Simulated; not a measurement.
# Trilayer T-SnSe2 in a field along the normal: induced dipole (PBEsol)

A gate puts a field across trilayer T-SnSe2. How large is the induced dipole, and what happens to the gap?

All values are computed: unnamed code, PBEsol, plane waves, no spin–orbit coupling; sawtooth field with a dipole correction, atoms held at their zero-field places, cell area 12.58 Å². The field is the one in the vacuum. Energy changes count from the zero-field run.

| field (V/Å) | dipole (e·Å) | energy change (meV) | gap on the path (eV) |
| --- | --- | --- | --- |
| 0.05 | 0.056 | -1.4 | 0.48 |
| 0.1 | ? | ? | ? |
| 0.2 | 0.223 | -22.3 | 0.46 |
| 0.3 | 0.335 | -50.2 | 0.43 |
| 0.4 | 0.447 | -89.3 | 0.40 |

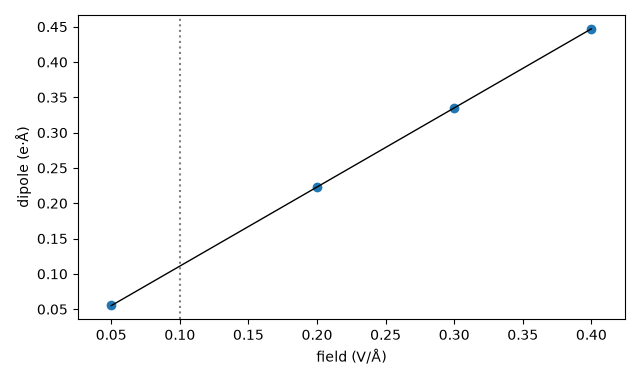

The shown rows (points), the fit (line) and the place of the withheld row (dotted).

**Fit.** A least-squares line through the shown values, as rounded, is dipole = -0.001 + 1.12 × field (V/Å); it misses them by 0.001 e·Å at most. The fit misses the rows by 0.000 e·Å on average, and their plain mean by 0.126 e·Å, so the fit does better. The slope is the electronic polarisability of the cell, α = 1.12 e·Å²/V. It also sets the energy, −αF²/2 for a sheet without a dipole of its own: -89.6 meV at 0.4 V/Å. From the weakest to the strongest field the gap on the path changes by -0.08 eV, since the field shifts the levels of one sheet against the other.

**The withheld row.** The prediction is -0.001 + 1.12 × (0.1) = 0.111 e·Å. The run gave dipole 0.112 e·Å, energy change -5.6 meV, gap on the path 0.47 eV. The miss in dipole is +0.001 e·Å, within the scatter of the fitted rows. The mean of the shown rows would have missed by -0.153 e·Å.

Ions don't move, so the lattice part of the screening is missing; semilocal functionals overestimate polarisabilities somewhat.

Measured cost of this study's runs, whether or not they are used above (SnSe2, 9 atoms, cutoff 420 eV), all on 4 threads of Intel Xeon at 2.50GHz (Skylake/Cascade Lake), shared host:

| run | level | k-mesh | runs | wall time |
| --- | --- | --- | --- | --- |
| relaxation of atoms | PBEsol+D3(BJ) | 6×6×1 | 1 | 51 s |
| SCF, states at listed k-points and DOS | PBEsol | 12×12×1 | 1 | 54 s |
| SCF and bands | PBEsol | 12×12×1 | 5 | 97 s to 1.7 min each |
